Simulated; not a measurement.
# KCl (Fm-3m): Al_K, q = +2, part 2 of 2

Wanted: the geometry of Al_K at charge +2 in KCl (Fm-3m), and the states that it brings. We take a cell of 64 host atoms with 1 K taken out and 1 Al put in.

Plane-wave PAW DFT, PBE; relaxation and single points of a defect supercell at fixed charge in a uniform background.

So far: Set-up; Relaxation, PBE.

### 3. Single point on the relaxed structure

Level of this step: plane-wave PAW DFT, PBE; single point of a charged defect supercell on the structure relaxed with PBE; PAW set soft_1.

This run also reports how far each state near the gap is spread.

File qp2.point/input.yaml:

```yaml
crystal:
  checkpoint: "../qp2.relax_smeared.run"
  host: checkpoint
total_charge: 2
basis:
  ecutwfc: 420
  xc_grid: 2
hamiltonian:
  xc: pbe
  pseudopotentials: { kind: paw, paw: { folder: soft_1 } }
kpoints:
  mp_grid: { grid: [1, 1, 1] }
scf:
  occupations: { method: fermi_dirac, width: 0.01 }
  max_iter: 100
output:
  forces: true
  eigenvalues: true
  charged_corrections:
    epsilon: 2.28
    static_epsilon: 5.57
    defect_position: [0.5, 0.5, 0.5]
  eigenstates: { localisation: true }
  populations: true
  band_densities: [{ bands: [v1, v1] }, { bands: [c1, c1] }]
  write_density: true
  write_potential: true
  volumetric_format: npy
  elf: true
checkpoint:
  read: "../qp2.relax_smeared.run"
  write: "../qp2.point.run"
  compress: false
  write_wavefunctions: false
  write_every: 100000
```

The run is started by

```sh
dft run input.yaml --threads 4 --pin off --max-ram 7536MiB --backend cpu --events-out ev --progress --plain --runs-dir out
```

Numbers of over 12 decimals in the logs are rounded to 6 here.

The program printed:

```text
[...]
crystal.checkpoint: the structure is that of <dir>, a `relax` run, at its step 8: its result, under pbe at a charge of 2 e; 64 atoms read, 0 with a starting moment; crystal.structure_sha256 for this input is
[...]
Crystal: 64 atoms, lattice volume = 2076.157 Å³
Basis set: ecut = 420 eV, 40651 PW (Γ), exchange–correlation on 180×180×180 points (8 copies of the dense FFT grid, shifted against one another)
Bands: 316, of which v1, the nominal top of the filled ones, is band 252 counted from 1 (251 counted from 0)
Symmetry: 1 space group operations
[...]
k-points: 1
[...]
SCF iter   1: F=—  HF=-82883.219974 eV  |F-HF|=—  |Δ(HF+E_count)|=         —  Δρ=6.29e-7  dr2=1.12e-8  ethr=7.03e-12  ⟨swp⟩=4.0  Hψ=775  notcnv=0
[...]
SCF iter   2: F=-82883.219974 eV  HF=-82883.219974 eV  |F-HF|=2.81e-9  |Δ(HF+E_count)|=   2.90e-9  Δρ=2.80e-7  dr2=2.59e-9  ethr=2.23e-12  ⟨swp⟩=7.0  Hψ=1610  notcnv=0
SCF 1 converged in 2 iterations: F = -82883.219974 eV  dr2 = 2.59e-9
[...]
SCF converged after 2 iterations
Free energy (F): -82883.219974 eV
[...]
Internal energy: -82883.219974 eV  (E = F + TS)
E sigma→0 (E₀):  -82883.219974 eV
Fermi energy:    2.886792 eV
[...]
--- Forces (eV/Å), atoms counted from 1 ---
  atom   1  K      0.00008102    -0.00011848    -0.00012542
  atom   2  K      0.00018953     0.00113345     0.00088200
  [... 24 atoms left out ...]
  atom  27  K     -0.00420853    -0.00001388     0.00331100
  [... 3 atoms left out ...]
  atom  31  Cl     0.00142967    -0.00023101     0.00170209
  [... 10 atoms left out ...]
  atom  42  K      0.00005372    -0.00404443     0.00346390
  [... 3 atoms left out ...]
  atom  46  Cl    -0.00048812     0.00040390     0.00187212
  [... 6 atoms left out ...]
  atom  53  Cl    -0.00003288    -0.00061202    -0.00113568
  [... 3 atoms left out ...]
  atom  57  Al     0.00048547     0.00093428    -0.00244045
  atom  58  K     -0.00066956     0.00420263     0.00346121
  [... 2 atoms left out ...]
  atom  61  Cl    -0.00075028     0.00050008    -0.00123483
  atom  62  Cl     0.00016597     0.00011857     0.00180087
  atom  63  Cl     0.00041984    -0.00031748     0.00214174
  [... 1 atom left out ...]
  max |Σ_I F_I| component: 1.39e-5 eV/Å
--- Charged-cell corrections in eV (Makov–Payne, q = +2.000 e, ε = 2.280 of the electrons, 5.570 with the ions) ---
[...]
E_corr1          = +2.809302  (monopole, q²α_M/2εL)
  F Makov-Payne    = n/a  (the rows are of the electrons' constant alone; dft place-levels tells what screens the charge)
[...]
--- Band table (eV) ---
[...]
--- Löwdin populations: 64 sites ---
  site symbol       q [e]
     0      K      8.2177
     1      K      8.2201
  [... 24 atoms left out ...]
    26      K      8.2173
  [... 3 atoms left out ...]
    30     Cl      7.4572
  [... 10 atoms left out ...]
    41      K      8.2173
  [... 3 atoms left out ...]
    45     Cl      7.4572
  [... 6 atoms left out ...]
    52     Cl      7.4580
  [... 3 atoms left out ...]
    56     Al      2.2215
    57      K      8.2173
  [... 2 atoms left out ...]
    60     Cl      7.4568
    61     Cl      7.4575
    62     Cl      7.4576
  [... 1 atom left out ...]
  spilling = 0.003472 (of n_electrons = 504.000000)
--- Band densities, each state counted as filled ---
  window                                       electrons  max residual (eV)  cut levels
  bands: [v1, v1]                               2.000000             1.6e-9           1
  bands: [c1, c1]                               2.000000             2.9e-5           0
```

Elapsed: 14 s, on 4 threads of Arm Neoverse V1, shared host; peak memory 2.1 GiB; 54 s of CPU time.

States next to the filling edge at the first k-point, on the run's own zero (eigenstates.tsv). The participation number counts the atoms that a state is spread over, of 64; bands count from 0.

| spin | band | energy (eV) | occupation | participation | largest share on | share |
| --- | --- | --- | --- | --- | --- | --- |
| both | 246 | 0.566 | 2.00 | 17.2 | Cl39 | 0.09 |
| both | 247 | 0.566 | 2.00 | 17.1 | Cl39 | 0.09 |
| both | 248 | 0.566 | 2.00 | 17.0 | Cl6 | 0.09 |
| both | 249 | 0.669 | 2.00 | 15.2 | Cl7 | 0.13 |
| both | 250 | 0.670 | 2.00 | 16.7 | Cl6 | 0.10 |
| both | 251 | 0.670 | 2.00 | 16.7 | Cl5 | 0.10 |
| both | 252 | 5.093 | 0.00 | 17.5 | Al57 | 0.18 |
| both | 253 | 6.021 | 0.00 | 25.6 | Al57 | 0.15 |
| both | 254 | 6.658 | 0.00 | 20.3 | K49 | 0.15 |
| both | 255 | 6.658 | 0.00 | 20.3 | K41 | 0.17 |
| both | 256 | 6.953 | 0.00 | 35.9 | K49 | 0.06 |

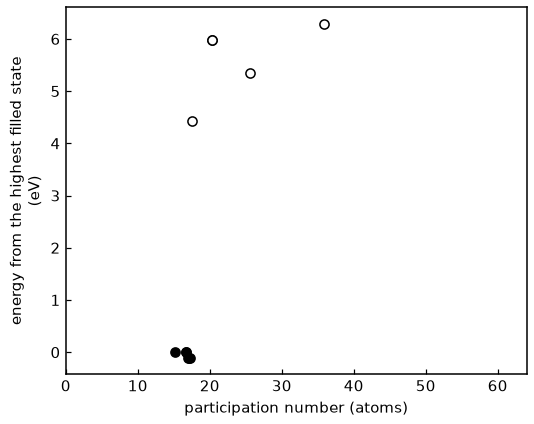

States next to the filling edge at the first k-point: energy against spread. Filled marks are occupied, open marks empty.

Under PBE at the zone centre alone, the highest filled state is spread over 17 of 64 atoms, and the lowest empty one, 4.42 eV above it, is spread over 17 of 64 atoms.

Valence electrons by atom (Löwdin), nearest atoms first, with the excess over far atoms of the same element, which can also hold differences between inequivalent host sites (the log counts sites from 0):

| atom | distance from the centre (Å) | electrons | excess |
| --- | --- | --- | --- |
| Al57 | 0.01 | 2.222 | - |
| Cl61 | 2.38 | 7.457 | -0.257 |
| Cl31 | 2.39 | 7.457 | -0.257 |
| Cl46 | 2.39 | 7.457 | -0.257 |
| Cl62 | 2.39 | 7.457 | -0.257 |
| Cl63 | 2.39 | 7.458 | -0.257 |
| Cl53 | 2.39 | 7.458 | -0.256 |
| K27 | 4.54 | 8.217 | -0.002 |

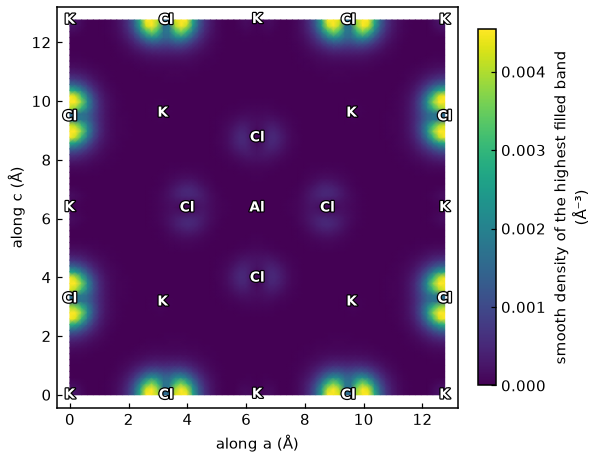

Smooth density of the highest filled band in the ac plane at fractional y = 0.500, through the centre, with atoms of K and Cl and Al within 0.45 Å of it.

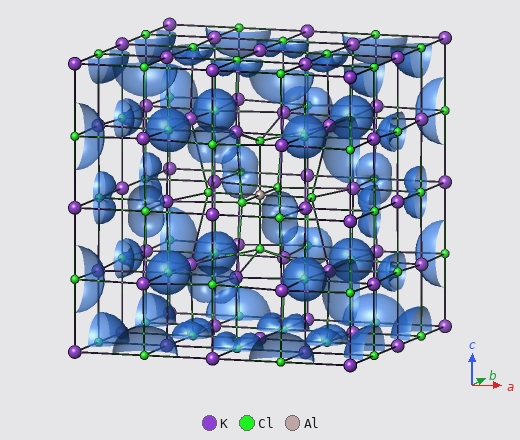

Surface of smooth density of the highest filled band = 0.0038 Å⁻³, which holds about 70 % of the integral of its size.

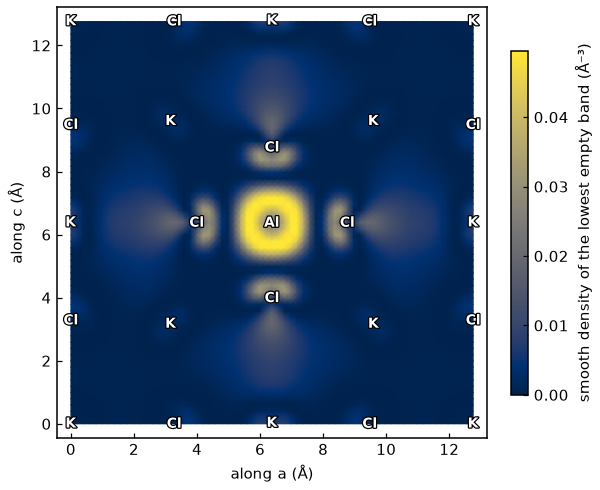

Smooth density of the lowest empty band in the ac plane at fractional y = 0.500, through the centre, with atoms of K and Cl and Al within 0.45 Å of it.

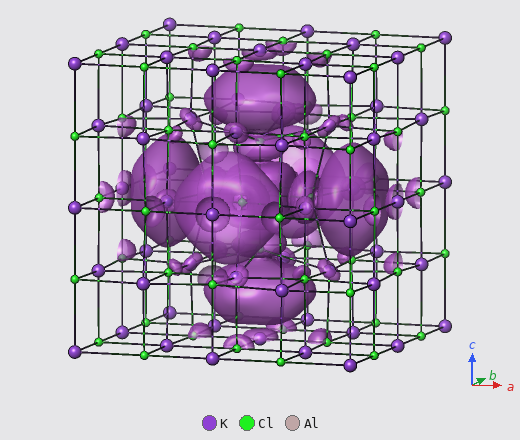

Surface of smooth density of the lowest empty band = 0.0015 Å⁻³, which holds about 70 % of the integral of its size.

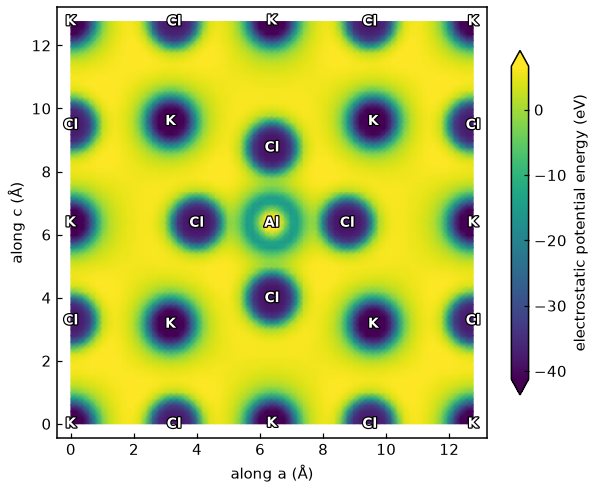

Electrostatic potential energy in the ac plane at fractional y = 0.500, through the centre, with atoms of K and Cl and Al within 0.45 Å of it. With pseudopotentials it is smooth inside the atoms' cores, unlike the true potential.

From the caveats of place-levels on the PBE run of this state at the zone centre alone, each cut to its opening words:

- charge +2: it parts from the run at its places by a charge that spreads by about 3.3 Å along one vector (2.2 Å or more is wide), by its potential at epsilon 2.28, taken [...]
- charge +2: its only k-point is the zone centre, where a defect's energies can be off by tenths of an eV or more

### 4. Outcome

* charge: +2
* total moment: none, the run has no spin polarisation
* energy gained in the first finished relaxation of this state as set up: 5.86 eV, from the randomly displaced start
* largest displacement from the ideal sites: 0.80 Å
* neighbours of Al57: Cl 2.39, Cl 2.39, Cl 2.39, Cl 2.39, Cl 2.39, Cl 2.39 Å
* move of Al57 off its site: 0.00 Å
* highest filled state at the first k-point: spread over 17 of 64 atoms
* lowest empty state at the first k-point: 4.42 eV above it, spread over 17 of 64 atoms

What this shows: At charge +2 the cell relaxes by 5.86 eV from its start (a figure that depends in part on that start) in its first finished relaxation; after the last one (PBE) atoms stand up to 0.80 Å from the ideal sites; at the first k-point the highest filled state is spread over 17 of 64 atoms and the lowest empty one lies 4.42 eV above it. place-levels (PBE) holds charge +2 at 0 μB. The energy fell by 5.860 eV from the randomly displaced start; against the sites as typed, Cl61 ends farthest off, by 0.80 Å, once the mean shift is taken out. Against a neutral run at the same places, place-levels reads the difference in charge as wide (3.31 Å where it is widest against the cell, wide from 2.21 Å); the carrier so read can be that of either run. Limits: sampling at the zone centre alone can move energies of charged and open-shell states by tenths of an eV or more in cells of this size; PBE makes the gap too small and tends to spread out bound carriers.

[Logs are printed without paths, hosts, clocks, repeated set-up lines and the standing remarks that a program may print on its own settings, such as how far it seeks lower states.]

[Hosts, paths, dates, database ids (printed as entryN), source tags and the programs' standing remarks are cut or masked in the printed files.]

[A defect's name tells the site on which it was built; relaxed atoms can leave that site.]

[For some hosts the program warned that the k-mesh of the response run may be too coarse for force constants and the static dielectric constant; such warnings are not shown here.]
